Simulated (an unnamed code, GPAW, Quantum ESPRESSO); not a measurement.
# Bands by layer and vacuum level of monolayer T-MnBr2

Wanted: the bands by layer, the work function or ionisation potential, and valence spectra of monolayer T-MnBr2.

Main program and level: unnamed code, Quantum ESPRESSO 7.5 and GPAW 26.7.0; DFT, LDA, plane-wave PAW, default files, scalar-relativistic, in the first sound run; inputs show where later runs differ.

## 1. The starting structure

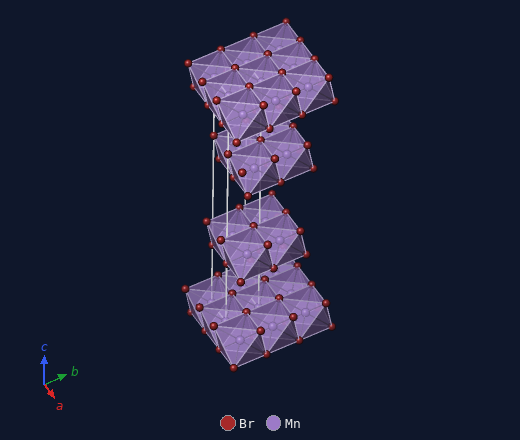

The starting structure, seen slightly off an axis (bromine red, manganese light purple). 2×2×1 cells are drawn. This picture shows the conventional cell, with its axes. Bonds to atoms that aren't drawn are left out. Some periodic images of atoms are drawn too.

## 2. The crystal that the slab is cut from

The crystal itself, as given and without relaxation, is the reference for what the surface changes.

The input, input.yaml:

```yaml
crystal:
  lattice:
    - [1.9372502327, 1.1184719433, 6.6032031419]
    - [-1.9372502327, 1.1184719433, 6.6032031419]
    - [0.0, -2.2369438867, 6.6032031419]
  atoms:
    - { symbol: Br, position: [0.25739096, 0.25739096, 0.25739096] }
    - { symbol: Br, position: [0.74260904, 0.74260904, 0.74260904] }
    - { symbol: Mn, position: [0.0, 0.0, 0.0], spin: 4.0 }
magnetization:
  spin_polarized: true
kpoints:
  mp_grid: { grid: [8, 8, 8] }
scf:
  occupations: { method: fermi_dirac, width: 0.02 }
  n_extra_bands: 12
hamiltonian:
  xc: lda
  pseudopotentials: { kind: paw }
output:
  forces: true
  stress: true
  efg: { contact_densities: true }
  dos:
    projected: true
    de: 0.05
    e_range: [-30, 12]
    nscf_kmesh: { grid: [12, 12, 12] }
```

Started as:

```sh
dft run input.yaml --threads 8 --pin off --max-ram 14336MiB --backend cpu --events-out ev --progress --plain --runs-dir out
```

Numbers of over 12 decimals in the logs are rounded to 6 here.

What it wrote:

```text
basis.fft_grid_basis auto: the FFT boxes are laid along the combinations [[1, 0, -1], [0, 1, -1], [0, 0, 1]] of the cell's own vectors, 3.875, 3.875 and 6.972 Å long. The dense box has 27×27×48 points. Along the cell's own vectors, as sized, it would have 48×48×48, 3.16 times as many. Of the 12 symmetry operations that the crystal satisfies within crystal.symmetry.tolerance (time reversal apart; of a slab, those that [...]
scf.n_extra_bands = 12 over 15 filled bands (N_el = 29.0): the run solves 27 bands
Engine: dft, aarch64-unknown-linux-gnu
Pseudopotentials: kind: paw
Pseudopotential: Br, paw, valence charge 7, recommended cutoff 420 eV (normal), Br.paw
Pseudopotential: Mn, paw, valence charge 15, recommended cutoff 420 eV (normal), Mn.paw
Functional definition: SPW92
  exchange = slater_x
  correlation = pw_c
Crystal: 3 atoms, lattice volume = 85.845 Å³
Basis set: ecut = 420 eV, 1703 PW (Γ), FFT grids on a1−a3, a2−a3, a3
Bands: 27, of which v1, the nominal top of the filled ones, is band 15 counted from 1 (14 counted from 0)
Symmetry: 12 space group operations
Space group: R-3m (ITA 166), of the structure as read, at distance tolerance 4.4e-5 Å
Magnetic group: BNS 166.97 (UNI 1327), of the structure as read, at distance tolerance 4.4e-5 Å
k-points: 65 of 512
Non-local potential: Br, projectors of the file, l = 0: 2, l = 1: 2, l = 2: 2
Non-local potential: Mn, projectors of the file, l = 0: 3, l = 1: 2, l = 2: 3, l = 3: 1
PAW form: soft (Blöchl's): semilocal exchange-correlation on the pseudo side does not see the compensation charge
PAW frozen core: Br, regenerated for the run's functional, and the local potential with it (the file was generated under x = pbe(κ = 0.804, μ = 0.219515), c = pbe(β = 0.066725))
PAW frozen core: Mn, regenerated for the run's functional, and the local potential with it (the file was generated under x = pbe(κ = 0.804, μ = 0.219515), c = pbe(β = 0.066725))
PAW one-centre angular grid: Br, 110 points (default); XC on 64 Gauss nodes
PAW one-centre angular grid: Mn, 590 points (default); XC on 64 Gauss nodes
Initial density: superposition of atomic densities (chi_scale 0.1, normalization cell, long waves kept (reshape's long-wave potential 0.23 eV rms))
Starting moments: Σ|m| = 4 μB on 1 of 3 sites
Initial wavefunctions: pseudopotential atomic-orbital guess
Functional: x = slater, c = lda
SCF iter   1: F=—  HF=-9232.236664 eV  |F-HF|=—  |Δ(HF+E_count)|=         —  Δρ=7.97e-2 (↑7.46e-2 ↓7.97e-2)  dr2=3.10e1  dr2_m=5.06e-2  M=3.771 μB ∫|m|=3.773 μB  β_m=0.30  ethr=3.10e-3  ⟨swp⟩=6.1  Hψ=16899  notcnv=0  defer=39
Mixer restart at iter 1: flushing history
preconditioner: auto → Kerker (q_TF=auto, 2.277 Å⁻¹)  [metal: Δε(μ)=0.003 eV  Ē_g=12.179 eV  σ=0.020 eV  W_gap=0.04  n_scr=22 (ndim 8)  ℏωp=18.4 eV  f_vac=0.096  D(μ)=7.97/eV (n_scr^D=110)]
spin=Collinear: Kerker preconditioning applied to the charge; magnetization (m = ρ↑ − ρ↓) channel mixes plain (no charge-response kernel on spin).
SCF iter   2: F=—  HF=-9231.429898 eV  |F-HF|=—  |Δ(HF+E_count)|=   8.07e-1  Δρ=4.22e-2 (↑4.22e-2 ↓2.22e-2)  dr2=4.02e0  dr2_m=6.19e-1  M=5.000 μB ∫|m|=5.002 μB  β_m=0.34  ethr=3.10e-3  ⟨swp⟩=3.1  Hψ=8442  notcnv=0  defer=563
preconditioner: auto → Resta (q_TF=auto, 2.277 Å⁻¹)  ε∞=3.2  [insulator: Δε(μ)=0.292 eV  Ē_g=12.453 eV  σ=0.020 eV  W_gap=1.00  n_scr=22 (ndim 8)  ℏωp=18.4 eV  f_vac=0.070  D(μ)=0.00/eV (n_scr^D=0)  ε∞_Penn≈3.2]
spin=Collinear: Resta preconditioning applied to the charge; magnetization (m = ρ↑ − ρ↓) channel mixes plain (no charge-response kernel on spin).
SCF iter   3: F=—  HF=-9230.731051 eV  |F-HF|=—  |Δ(HF+E_count)|=   6.99e-1  Δρ=2.16e-2 (↑2.16e-2 ↓1.77e-2)  dr2=8.50e-1  dr2_m=2.48e-1  M=5.000 μB ∫|m|=5.001 μB  β_m=0.53  ethr=3.10e-3  ⟨swp⟩=2.3  Hψ=5512  notcnv=0  defer=755
SCF iter   4: F=—  HF=-9230.425050 eV  |F-HF|=—  |Δ(HF+E_count)|=   3.06e-1  Δρ=9.48e-3 (↑2.99e-3 ↓9.48e-3)  dr2=6.67e-2  dr2_m=2.08e-2  M=5.000 μB ∫|m|=5.001 μB  β_m=0.71  ethr=2.93e-3  ⟨swp⟩=2.4  Hψ=5379  notcnv=0  defer=756
SCF iter   5: F=—  HF=-9230.457290 eV  |F-HF|=—  |Δ(HF+E_count)|=         —  Δρ=4.65e-3 (↑8.44e-4 ↓4.65e-3)  dr2=2.57e-2  dr2_m=3.45e-3  M=5.000 μB ∫|m|=5.001 μB  β_m=0.71  ethr=2.30e-4  ⟨swp⟩=2.2  Hψ=5306  notcnv=0  defer=767
Mixer restart at iter 5: flushing history
SCF iter   6: F=—  HF=-9230.459205 eV  |F-HF|=—  |Δ(HF+E_count)|=   1.91e-3  Δρ=3.59e-3 (↑3.59e-3 ↓5.73e-4)  dr2=5.67e-3  dr2_m=2.80e-3  M=5.000 μB ∫|m|=5.001 μB  β_m=0.66  ethr=8.86e-5  ⟨swp⟩=2.6  Hψ=6308  notcnv=0  defer=767
SCF iter   7: F=—  HF=-9230.455406 eV  |F-HF|=—  |Δ(HF+E_count)|=   3.80e-3  Δρ=9.24e-4 (↑1.89e-4 ↓9.24e-4)  dr2=1.05e-3  dr2_m=1.35e-4  M=5.000 μB ∫|m|=5.001 μB  β_m=0.68  ethr=1.96e-5  ⟨swp⟩=2.2  Hψ=6744  notcnv=0  defer=767
SCF iter   8: F=—  HF=-9230.455223 eV  |F-HF|=—  |Δ(HF+E_count)|=   1.83e-4  Δρ=1.69e-4 (↑1.08e-4 ↓1.69e-4)  dr2=2.63e-5  dr2_m=1.17e-5  M=5.000 μB ∫|m|=5.001 μB  β_m=0.84  ethr=3.62e-6  ⟨swp⟩=2.0  Hψ=4880  notcnv=0  defer=767
SCF iter   9: F=—  HF=-9230.455235 eV  |F-HF|=—  |Δ(HF+E_count)|=   1.25e-5  Δρ=4.33e-5 (↑1.87e-5 ↓4.33e-5)  dr2=2.85e-6  dr2_m=4.70e-7  M=5.000 μB ∫|m|=5.001 μB  β_m=0.92  ethr=9.05e-8  ⟨swp⟩=1.7  Hψ=4120  notcnv=0  defer=767
SCF iter  10: F=—  HF=-9230.455236 eV  |F-HF|=—  |Δ(HF+E_count)|=   1.30e-6  Δρ=9.76e-6 (↑4.62e-6 ↓9.76e-6)  dr2=2.30e-7  dr2_m=8.06e-9  M=5.000 μB ∫|m|=5.001 μB  β_m=0.96  ethr=9.82e-9  ⟨swp⟩=2.4  Hψ=4666  notcnv=0  defer=767
SCF iter  11: F=-9230.455236 eV  HF=-9230.455236 eV  |F-HF|=5.26e-10  |Δ(HF+E_count)|=   5.04e-8  Δρ=8.55e-7 (↑8.55e-7 ↓6.38e-7)  dr2=3.56e-9  dr2_m=1.19e-10  M=5.000 μB ∫|m|=5.001 μB  ethr=3.45e-10  ⟨swp⟩=10.5  Hψ=21328  notcnv=0
SCF 1 converged in 11 iterations: F = -9230.455236 eV  dr2 = 3.56e-9
  greatest PAW one-centre occupation: 1.004 electrons in one spin orbital (limit 2), on the Mn atom at site 2 (counted from 0), in its partial waves of l = 1
NSCF: frozen V_eff on 189 k-points
SCF converged after 11 iterations
Magnetization: 5.0000 μB (17.0000 up, 12.0000 down)
Absolute magnetization: 5.0001 μB (∫|ρ↑−ρ↓|, with the PAW one-centre terms)
Spin contamination: 0.0061 ħ² per cell (⟨S²⟩ above its minimum at these occupations)
Per-site moments (μB) at R_I (Å): [(0.117391, 1.112000), (0.117391, 1.112000), (4.388701, 1.112000)]
Free energy (F): -9230.455236 eV
Harris-Foulkes:  -9230.455236 eV  (|F-HF|=5.26e-10)
Internal energy: -9230.455236 eV  (E = F + TS)
E sigma→0 (E₀):  -9230.455236 eV
Fermi energy:    4.549597 eV
--- Per-component energies (eV) ---
  E_band       = -427.541238
  E_kinetic    = 564.962878
  E_local      = -3898.058751  (includes V_loc(G=0)·N_el)
  E_nonlocal   = 401.178932
  E_hartree    = 1593.847337
  E_xc         = -630.656628
  E_vxc        = -348.966848  (∫ρ·V_xc dr)
  E_paw        = -5571.428131  (= ΣΔE_a)
  E_vpaw       = -334.350626  (= ΣTr[D̂ρ^β])
  E_aug_tail   = -0.000011  (compensation charges beyond the density's cutoff)
  E_ewald      = -1691.097837
  E_core_change = 0.796976  (= ΣΔE_core)
  E_smearing   = -0.000000  (= −TS)
  E_closure    = -0.000000  (closes the sum)
  Σ components = -9230.455236   (vs F -9230.455236, Δ=0.00e0)
--- Forces (eV/Å), atoms counted from 1 ---
  atom   1  Br     0.00000000    -0.00000000     0.39553362
  atom   2  Br    -0.00000000     0.00000000    -0.39553362
  atom   3  Mn    -0.00000000     0.00000000    -0.00000000
  max |Σ_I F_I| component: 4.03e-30 eV/Å
--- Stress (GPa, compression-positive) ---
       -3.823078       0.000000       0.000000
        0.000000      -3.823078      -0.000000
       -0.000000      -0.000000      -3.095110
  P = ⅓ Tr σ = -3.5804 GPa (-35.804 kbar)
--- PAW observables at the nuclei: V_zz in 10²¹ V/m², potentials from the cell's mean, atoms counted from 1 ---
  atom   1  Br V_zz =    -3.934461   η = 0.0000   by run symmetry: allowed
            electrostatic potential = -4906.172625 V   contact ρ = 291867.310837 e/Å³   contact ρ_s (e/Å³): all electrons +2.066761, valence +1.943825
  atom   2  Br V_zz =    -3.934461   η = 0.0000   by run symmetry: allowed
            electrostatic potential = -4906.172625 V   contact ρ = 291867.310837 e/Å³   contact ρ_s (e/Å³): all electrons +2.066761, valence +1.943825
  atom   3  Mn V_zz =    +0.358101   η = 0.0000   by run symmetry: allowed
            electrostatic potential = -3024.321712 V   contact ρ = 87265.100239 e/Å³   contact ρ_s (e/Å³): all electrons -2.838255, valence +6.676342
--- Band table (eV; the first three rows and the last of 130) ---
  k-point 0 ↑: bands = [... 11 lower, 2.0574, 2.4077, 2.4077, 2.4350, 3.9265, 3.9265, 6.5014, 8.3042, ... 8 higher]
  k-point 1 ↑: bands = [... 11 lower, 1.8787, 2.3403, 2.4516, 2.4573, 3.6075, 3.8546, 7.1705, 8.9520, ... 8 higher]
  k-point 2 ↑: bands = [... 11 lower, 1.7981, 1.9463, 2.3800, 2.3894, 3.4006, 3.7678, 8.2418, 9.2808, ... 8 higher]
  k-point 64 ↓: bands = [... 11 lower, 2.5309, 5.4651, 5.4651, 5.6045, 6.6416, 6.6416, 8.5123, 8.7365, ... 8 higher]
```

Run time: 13 s. Hardware: 8 threads of Arm Neoverse N1, shared host; peak memory 0.66 GiB.

Numbers from this step:

* free energy: -9230.4552 eV
* Fermi energy: 4.550 eV
* magnetization: 5.000 μB
* absolute magnetization: 5.000 μB
* site moments: 0.1174, 0.1174, 4.389 μB
* symmetry operations: 12
* pressure: -3.580 GPa
* gap on the k-mesh: 1.165 eV
* zero of energy: valence-band maximum
* share of occupied states in no projected shell: 0.0076 of the occupied states in the window

Recipe: projected DOS times atomic cross section and asymmetry factor (linear light, 30° from the polarisation), occupied states only, Fermi edge at 20 K, a Lorentzian width of 0.2 eV growing by 0.05 eV per eV of binding energy, and a resolution of 0.35 eV. Curves are cut 10 eV under the photon energy, above any shell that the free atom's threshold puts out of reach, or at the lower edge of the window: 11.2 eV at 21.2 eV, 16.7 eV at 60 eV, 16.7 eV at 400 eV, 16.7 eV at 1486.7 eV and 16.7 eV at 9251.7 eV. Matrix elements of the solid and inelastic losses aren't modelled, nor non-dipole terms, which matter above 3 keV.

Share of each shell in the spectrum's area (%), by photon energy:

```tsv
shell	21.2 eV	60 eV	400 eV	1486.7 eV	9251.7 eV
Br 4s	0.0	7.1	18.4	33.0	66.6
Br 4p	92.6	6.2	37.9	58.6	31.3
Mn 4s	0.1	0.5	0.8	1.2	1.7
Mn 3d	7.3	86.2	42.8	7.1	0.3
```

Cross sections used, in Mb an electron:

```tsv
shell	21.2 eV	60 eV	400 eV	1486.7 eV	9251.7 eV
Br 4s	-	0.093	0.011	0.0013	2.9e-5
Br 4p	3.2	0.057	0.0092	8.7e-4	6.5e-6
Mn 4s	0.060	0.045	0.0033	3.0e-4	4.9e-6
Mn 3d	1.2	1.3	0.024	2.8e-4	1.6e-7
```

At this lattice the functional leaves a pressure of -3.6 GPa, which narrows the bands against the functional's own equilibrium.

[end of part 1 of 7]

[Logs are printed without paths, hosts, clocks, repeated set-up lines and the standing remarks that a program may print on its own settings, such as how far it seeks lower states.]

[Hosts, paths, dates, database ids (printed as entryN), source tags and the programs' standing remarks are cut or masked in the printed files.]

[Maps of the electrostatic potential energy from the unnamed code leave out the sawtooth potential of an applied field or a dipole correction, so their vacuum need not be flat; work functions include it.]
